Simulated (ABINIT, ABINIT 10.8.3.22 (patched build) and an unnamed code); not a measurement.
# MgS (F-43m): Bethe-Salpeter spectra with ABINIT

Aim: the absorption spectrum of MgS (F-43m) with electron-hole interaction, and what each part of the kernel does.

Calculated with ABINIT 10.8.3.22 (patched build) and the unnamed code; LDA and many-body steps on it, plane waves.

**1. The structure**

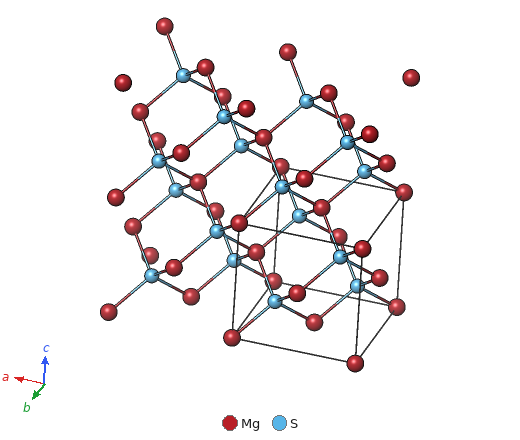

The cell as given, from a free direction (magnesium red, sulfur blue). 2×1×2 cells are drawn. This picture shows the conventional cell, with its axes. Bonds to atoms that aren't drawn are left out. Some periodic images of atoms are drawn too.

The cell and positions are those that the Materials Project relaxed with its own functionals (PBE, PBE+U or r2SCAN), kept fixed. This is not the form that MgS usually takes at ambient conditions.

**2. Empty states on the mesh, 4×4×4 mesh, 34 bands**

This step: ABINIT 10.8.3.22 (patched build); DFT, LDA, plane waves, norm-conserving pseudopotentials.

The sums over transitions need many empty states on a uniform mesh; this step solves for them.

The input, run.abi:

```
acell 3*1.0 Angstrom
rprim 
  -0.000000000000 2.833120046800 2.833120046800
  2.833120046800 -0.000000000000 2.833120046800
  2.833120046800 2.833120046800 -0.000000000000
ntypat 2
znucl 12 16
natom 2
typat 1 2
xred 
  0.000000000000 0.000000000000 0.000000000000
  0.750000000000 0.750000000000 0.750000000000
pp_dirpath "pseudos"
pseudos "Mg.upf, S.upf"
ecut 38
ngkpt 4 4 4
nshiftk 1
shiftk 0 0 0
kptopt 1
chksymbreak 0
iscf -2
irdden 1
istwfk *1
nband 34
nbdbuf 4
tolwfr 1e-09
nstep 60
prtvol 0
indata_prefix "in"
outdata_prefix "out"
tmpdata_prefix "tmp"
```

The run is started by

```
$ abinit run.abi > log
```

Numbers of over 12 decimals in the logs are rounded to 6 here.

The program printed:

```text
.Version 10.8.3.22 of ABINIT. v10.8.2 released Aug 2026.

 Symmetries : space group F-4 3 m (#216); Bravais cF (face-center cubic)
[... echo of the input left out ...]
== DATASET  1 ==================================================================
-   mpi_nproc: 1, omp_nthreads: -1 (-1 if OMP is not activated)

--- !DatasetInfo
iteration_state: {dtset: 1, }
dimensions: {natom: 2, nkpt: 8, mband: 34, nsppol: 1, nspinor: 1, nspden: 1, mpw: 3479, }
cutoff_energies: {ecut:  38.0, pawecutdg:  -1.0, }
[...]
0.55032    0.55032    0.67554    0.92691    0.92691    0.92691    0.97936    0.97936
   0.97936    0.98531    0.98531    1.18207    1.18207    1.18207    1.35895    1.35899
   1.35901    1.40893
 prteigrs : prtvol=0 or 1, do not print more k-points.

== END DATASET(S) ==============================================================
================================================================================

 -outvars: echo values of variables after computation  --------
            nband          34
             nkpt           8
          spgroup         216
 [... the other variables as echoed above ...]

 Calculation completed.
```

The job ended after 12 s (1 MPI rank of Arm Neoverse V2, shared host; peak memory 0.07 GiB).

This step gave:

- gap: 3.165 eV
- k of the valence top: 0, 0, 0
- k of the conduction bottom: 0, 0, 0
- least direct gap: 3.165 eV
- k points computed: 8
- lowest point of the top converged band, above the valence top: 29.16 eV

On this mesh the gap is 3.165 eV.

The density comes from a self-consistent run that is not shown.

**3. Screening, 4×4×4 mesh, 30 bands, screening to 98 eV**

The RPA dielectric matrix is built and inverted for each q.

This step: RPA screening on LDA, plane waves, norm-conserving pseudopotentials.

run.abi: that of step 2 with these lines changed.

```diff
@@ -20,10 +20,11 @@
 chksymbreak 0
-iscf -2
-irdden 1
 istwfk *1
-nband 34
-nbdbuf 4
-tolwfr 1e-09
-nstep 60
-prtvol 0
+occopt 1
+irdwfk 1
+optdriver 3
+nband 30
+ecuteps 3.6
+inclvkb 2
+awtr 1
+symchi 1
 indata_prefix "in"
```

The run is started by

```
$ abinit run.abi > log
```

The program printed:

```text
.Version 10.8.3.22 of ABINIT. v10.8.2 released Aug 2026.

 Symmetries : space group F-4 3 m (#216); Bravais cF (face-center cubic)
[... echo of the input left out ...]
== DATASET  1 ==================================================================
-   mpi_nproc: 1, omp_nthreads: -1 (-1 if OMP is not activated)

--- !DatasetInfo
iteration_state: {dtset: 1, }
dimensions: {natom: 2, nkpt: 8, mband: 30, nsppol: 1, nspinor: 1, nspden: 1, mpw: 3479, }
cutoff_energies: {ecut:  38.0, pawecutdg:  -1.0, }
[...]
--------------------------------------------------------------------------------
[... chi0 elements left out ...]
 For q-point:  0.000010 0.000020 0.000030
  dielectric constant =   4.3604
  dielectric constant without local fields =   5.1411

  Average fulfillment of the sum rule on Im[epsilon] for q-point    1 :     31.43  [%]
[... wings left out ...]
  q-point number  2        q = ( 0.250000, 0.000000, 0.000000) [r.l.u.]
--------------------------------------------------------------------------------
[... chi0 elements left out ...]
  Average fulfillment of the sum rule on Im[epsilon] for q-point    2 :     45.54  [%]

 [... 6 further q-points ...]
```

Run time: 8.4 s. Hardware: 1 MPI rank; peak memory 0.17 GiB.

Numbers from this step:

```
ε∞ with local fields, on this mesh, along the program's q direction : 4.360
the same without local fields                                       : 5.141
plasma frequency                                                    : 22.02 eV
plane waves in the screening matrix                                 : 113
```

Local fields lower ε∞ by 15 %. On a Γ-centred mesh this coarse the value itself is usually too large, while a short band sum pulls it down.

**4. Self-energy, 4×4×4 mesh, 30 bands, screening to 98 eV**

The self-energy is evaluated for the states that the input lists, and the levels follow from it, in one-shot runs by the linearised quasiparticle equation.

This step: G0W0 on LDA, plane waves, norm-conserving pseudopotentials.

run.abi: that of step 3 with these lines changed.

```diff
@@ -23,8 +23,15 @@
 irdwfk 1
-optdriver 3
+optdriver 4
 nband 30
+gwcalctyp 0
+ecutsigx 38
+symsigma 1
+nkptgw 1
+kptgw 
+  0.0000000000 0.0000000000 0.0000000000
+bdgw 
+  6 12
 ecuteps 3.6
-inclvkb 2
-awtr 1
-symchi 1
+irdscr 1
+ppmodel 1
 indata_prefix "in"
```

The run is started by

```
$ abinit run.abi > log
```

The program printed:

```text
.Version 10.8.3.22 of ABINIT. v10.8.2 released Aug 2026.

 Symmetries : space group F-4 3 m (#216); Bravais cF (face-center cubic)
[... echo of the input left out ...]
== DATASET  1 ==================================================================
-   mpi_nproc: 1, omp_nthreads: -1 (-1 if OMP is not activated)

--- !DatasetInfo
iteration_state: {dtset: 1, }
dimensions: {natom: 2, nkpt: 8, mband: 30, nsppol: 1, nspinor: 1, nspden: 1, mpw: 3479, }
cutoff_energies: {ecut:  38.0, pawecutdg:  -1.0, }
[...]
10   9.041 -10.175  -4.841  -3.388   0.813  -0.230  -8.593   1.582  10.623
       11   9.041 -10.175  -4.841  -3.388   0.813  -0.230  -8.593   1.582  10.623
       12   9.041 -10.175  -4.841  -3.388   0.813  -0.230  -8.593   1.582  10.623

== END DATASET(S) ==============================================================
================================================================================

 -outvars: echo values of variables after computation  --------
           etotal      0.0000000000E+00
            nband          30
             nkpt           8
          spgroup         216
 [... the other variables as echoed above ...]

 Calculation completed.
```

Run time: 2.9 s. Hardware: 1 MPI rank; peak memory 0.21 GiB.

This step gave:

```yaml
g0w0_gap_on_the_points_computed: 4.902 eV
starting_gap_on_the_mesh: 3.165 eV
k_of_the_valence_top: 0, 0, 0
k_of_the_conduction_bottom: 0, 0, 0
least_direct_g0w0_gap_on_the_computed_points: 4.902 eV
```

The gap on the mesh goes from 3.17 eV to 4.90 eV, a correction of +1.74 eV.

The gap opens by 1.737 eV; the next steps shift the empty bands rigidly by 1.737 eV.

**5. Excitons**

Light makes an electron and a hole together. The Bethe-Salpeter equation adds their screened attraction and their exchange, in a window of bands around the gap.

This step: Bethe-Salpeter equation on LDA with a scissors shift, plane waves, norm-conserving pseudopotentials.

run.abi: that of step 4 with these lines changed.

```diff
@@ -23,15 +23,17 @@
 irdwfk 1
-optdriver 4
-nband 30
-gwcalctyp 0
-ecutsigx 38
-symsigma 1
-nkptgw 1
-kptgw 
-  0.0000000000 0.0000000000 0.0000000000
-bdgw 
-  6 12
+optdriver 99
+bs_calctype 1
+mbpt_sciss 1.737 eV
+bs_loband 6
+nband 12
+bs_exchange_term 1
+bs_coulomb_term 11
+bs_coupling 0
+bs_algorithm 1
+bs_freq_mesh 0 11 0.1 eV
+zcut 0.15 eV
 ecuteps 3.6
+ecutwfn 19
+inclvkb 2
 irdscr 1
-ppmodel 1
 indata_prefix "in"
```

The run is started by

```
$ abinit run.abi > log
```

The program printed:

```text
.Version 10.8.3.22 of ABINIT. v10.8.2 released Aug 2026.

 Symmetries : space group F-4 3 m (#216); Bravais cF (face-center cubic)
[... echo of the input left out ...]
== DATASET  1 ==================================================================
-   mpi_nproc: 1, omp_nthreads: -1 (-1 if OMP is not activated)

--- !DatasetInfo
iteration_state: {dtset: 1, }
dimensions: {natom: 2, nkpt: 8, mband: 12, nsppol: 1, nspinor: 1, nspden: 1, mpw: 1243, }
cutoff_energies: {ecut:  19.0, pawecutdg:  -1.0, }
electrons: {nelect:   1.60000000E+01, charge:   0.00000000E+00, occopt:   1.00000000E+00, tsmear:   1.00000000E-02, }

 Exciton: Calculation of dielectric properties by solving the Bethe-Salpeter equation
 in frequency domain and reciprocal space on a transitions basis set.
 Based on a program developed by L. Reining, V. Olevano, F. Sottile,
 S. Albrecht, and G. Onida. Incorporated in ABINIT by M. Giantomassi.

.Using double precision arithmetic ; gwpc =  8

[... cell and pseudopotentials left out ...]
--------------------------------------------------------------------------------

 ==== K-mesh for the wavefunctions ====
 Number of points in the irreducible wedge :     8
[... list of points left out ...]
 Together with 24 symmetry operations and time-reversal symmetry
 yields    64 points in the full Brillouin Zone.

 ==== Q-mesh for the screening function ====
 Number of points in the irreducible wedge :     8
[... list of points left out ...]
 Together with 24 symmetry operations and time-reversal symmetry
 yields    64 points in the full Brillouin Zone.

 vcoul_init : cutoff-mode = AUXILIARY_FUNCTION
 q-points for optical limit:   1
     1)      0.000010    0.000020    0.000030
 setmesh: FFT mesh size selected  =    24x   24x   24
          total number of points  =        13824

 ==== Fundamental parameters for the solution of the Bethe-Salpeter equation: ====
 Algorithm: Direct diagonalization.
 Dimension of the v, W matrices,  npweps  = 113
 Cutoff for the wavefunctions,    npwwfn  = 1243
 Number of k-points in the IBZ,   nkibz   = 8
 Highest empty band included,     nband   = 12
 === Spin UP ===
 Number of resonant transitions          768
 Lowest occupied state                   6
 Highest occupied state                  8
 Lowest unoccupied state                 9
 Highest unoccupied state                12
 Minimum frequency [eV]           Emin    =   0.00
 Maximum frequency [eV]           Emax    =  11.00
 Frequency step [eV]              dE      =   0.10
 Lorentzian broadening [eV]       eta     =   0.15
 RPA L0 with KS energies and KS wavefunctions
 Scissors operator energy [eV] =          1.74
 Local fields effects (v term) included
 Excitonic effects (W term) included
 Full W_GG' included
 W is read from an external SCR file
 Resonant-only calculation (Hermitian case)

 Calculating epsilon_Macro(q-->0,w), along the following directions:
 q = (  0.983905  0.000000  0.000000) [r.l.u.]
 q = (  0.000000  0.983905  0.000000) [r.l.u.]
 q = (  0.000000  0.000000  0.983905) [r.l.u.]
 q = (  0.000000  0.852087  0.852087) [r.l.u.]
 q = (  0.852087  0.000000  0.852087) [r.l.u.]
 q = (  0.852087  0.852087  0.000000) [r.l.u.]
 Number of electrons calculated from density =   15.9570; Expected =   16.0000
 average of density, n =  0.051991
 r_s =    1.6621
 omega_plasma =   21.9948 [eV]

. Writing resonant excitonic Hamiltonian on file out_BSR; file size=   0.00 [Gb].
 Direct diagonalization of the resonant excitonic Hamiltonian, Matrix size= 768
. Using LAPACK sequential version.
 Excitonic eigenvalues in eV up to n=   32
   4.24312   4.24482   4.24599   5.70050   5.71917   5.72400   5.77125   5.81020
   5.81207   5.83651   5.83910   5.86144   5.95847   5.96493   5.96542   5.98366
   5.98440   5.98526   5.98841   5.98911   5.99394   5.99467   6.03141   6.03230
   6.03315   6.28573   6.28788   6.29775   6.30000   6.30043   6.30128   6.30364

 First excitonic eigenvalue=    4.24 [eV]
 Last  excitonic eigenvalue=   16.00 [eV]

 GW  direct gap       4.90  0.00 [eV]
 EXC direct gap       4.24  0.00 [eV]
 EXC binding energy   0.66  0.00 [eV]

 Excitonic eigenvalues up to the GW energy gap [eV]
  1 (  4.24  0.00)
  2 (  4.24  0.00)
  3 (  4.25  0.00)

 Macroscopic dielectric function:
 omega [eV] <KS_RPA_nlf>  <GW_RPA_nlf>  <BSE>
   0.0000   4.8893   0.0000   4.0083   0.0000   4.4599   0.0000
   0.1000   4.8906   0.0038   4.0088   0.0016   4.4608   0.0027
   0.2000   4.8944   0.0076   4.0103   0.0031   4.4634   0.0053
   0.3000   4.9007   0.0115   4.0130   0.0047   4.4678   0.0080
   0.4000   4.9097   0.0154   4.0166   0.0063   4.4741   0.0107
   0.5000   4.9212   0.0195   4.0214   0.0079   4.4821   0.0135
   0.6000   4.9355   0.0236   4.0272   0.0095   4.4920   0.0163
   0.7000   4.9526   0.0279   4.0341   0.0112   4.5038   0.0192
   0.8000   4.9726   0.0324   4.0421   0.0129   4.5175   0.0222
   0.9000   4.9956   0.0371   4.0512   0.0146   4.5333   0.0252

 Writing KS-RPA macroscopic dielectric function without local fields to file: out_RPA_NLF_MDF
 Writing GW-RPA macroscopic dielectric function without local fields to file: out_GW_NLF_MDF
 Writing EXC Macroscopic dielectric function to file: out_EXC_MDF

== END DATASET(S) ==============================================================
================================================================================

 -outvars: echo values of variables after computation  --------
           etotal      0.0000000000E+00
            nband          12
             nkpt           8
          spgroup         216
 [... the other variables as echoed above ...]

 Calculation completed.
```

Wall time 38 s (1 MPI rank); peak memory 0.08 GiB.

This step gave:

```
direct gap of the transition levels                            : 4.902 eV
transitions in the window                                      : 768
first strong exciton (over a fiftieth of the strongest listed) : 4.243 eV
lowest state                                                   : 4.243 eV
binding of the lowest state below the direct gap               : 0.6589 eV
Coulomb term of one mesh cell                                  : 0.6569 eV
```

The binding is 1.0 times the screened Coulomb term of one mesh cell (0.66 eV), so it is not shown settled.

The lowest state lies at 4.243 eV, 0.659 eV under the direct gap.

Lines within 3 meV are set at the lowest of them, and the highest group, which the list may cut short, is left out; lines within 3 meV are set at the lowest of them, and the highest group, which the list may cut short, is left out. Lines of the exciton spectrum (strongest = 100):

| position (eV) | lines merged | oscillator strength, relative |
| --- | --- | --- |
| 4.243 | 3 | 89 |
| 5.700 | 1 | 100 |
| 5.719 | 1 | 88 |
| 5.724 | 1 | 86 |
| 5.771 | 1 | 0.2 |
| 5.810 | 2 | 17 |
| 5.837 | 2 | 4.0 |
| 5.861 | 1 | 3.5 |
| 5.958 | 1 | 0.0 |

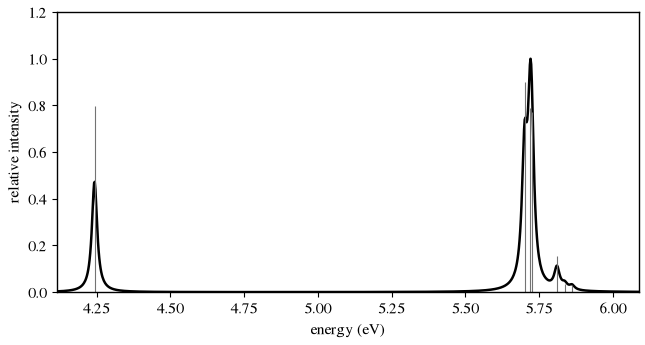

The exciton spectrum, broadened with Lorentzians of width 0.021 eV; bars mark the lines.

The ε₂ has structure finer than the step of the table below, so its rows give means over 0.5 eV, whole bins alone (the curve runs from 0 to 10.9 eV). Peaks (eV: height): BSE 4.20: 6.26, 5.70: 21.4, 6.80: 8.16, 7.60: 7.91, 9.30: 6.68; no electron-hole interaction 4.90: 3.49, 6.60: 11.0, 7.40: 14.2, 8.20: 10.9, 9.90: 9.17; Kohn-Sham, no shift 3.20: 3.33, 4.90: 11.1, 5.70: 15.2, 6.50: 11.2, 8.10: 9.69, 9.60: 5.75.

Mean over the three Cartesian directions of q; broadening 0.15 eV; transition window only. Limits: finite bands, cutoff and mesh; coarse k mesh; exciton not shown settled in the k mesh. The ε₂ by photon energy; means over each step:

```
photon energy (eV)     BSE  no electron-hole interaction  Kohn-Sham, no shift
               0.5  0.0136                       0.00792               0.0196
               1.0  0.0287                        0.0164               0.0424
               1.5  0.0472                        0.0261               0.0739
               2.0  0.0727                        0.0378                0.130
               2.5   0.113                        0.0532                0.299
               3.0   0.192                        0.0756                 1.83
               3.5   0.432                         0.113                 1.14
               4.0    2.77                         0.201                0.764
               4.5    2.87                         0.737                 3.34
               5.0    1.48                          2.11                 8.72
               5.5    9.69                         0.675                 9.86
               6.0    8.87                          1.35                 6.66
               6.5    5.67                          7.42                 8.05
               7.0    4.99                          7.74                 4.54
               7.5    5.50                          10.4                 5.65
               8.0    3.79                          6.40                 7.91
               8.5    2.59                          6.63                 2.90
               9.0    4.84                          3.99                 2.92
               9.5    4.02                          7.38                 4.65
              10.0    1.92                          5.83                 3.06
              10.5    3.23                          2.39                 1.63
```

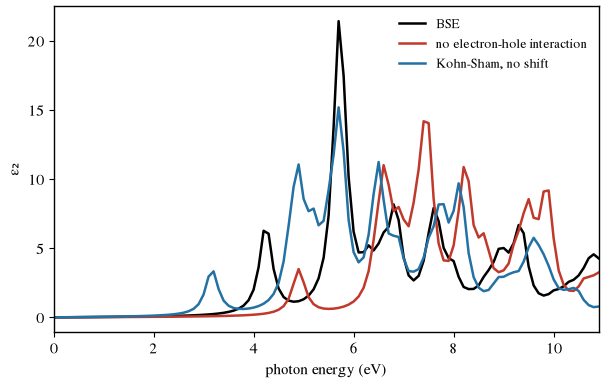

ε₂ against photon energy.

(Continued in part 2 of 3.)

[Paths, hosts, dates, memory and timing lines, banners, echoed tables and standing remarks are left out of the program output.]

[Logs are printed without paths, hosts, clocks, repeated set-up lines and the standing remarks that a program may print on its own settings, such as how far it seeks lower states.]

[Runs of the session that timed out or met a known fault of the program may be left out.]

[Hosts, paths, dates, database ids (printed as entryN), source tags and the programs' standing remarks are cut or masked in the printed files.]

[G0W0 gaps are taken among the corrected bands and points alone; a level outside them can change the order at an edge.]

[Where the unnamed code stands beside ABINIT at settings called matched, ABINIT's density can come from a denser mesh and the files from another edition; pairs whose starting gaps differed by over 0.03 eV were left out, so agreement reads better than it is.]
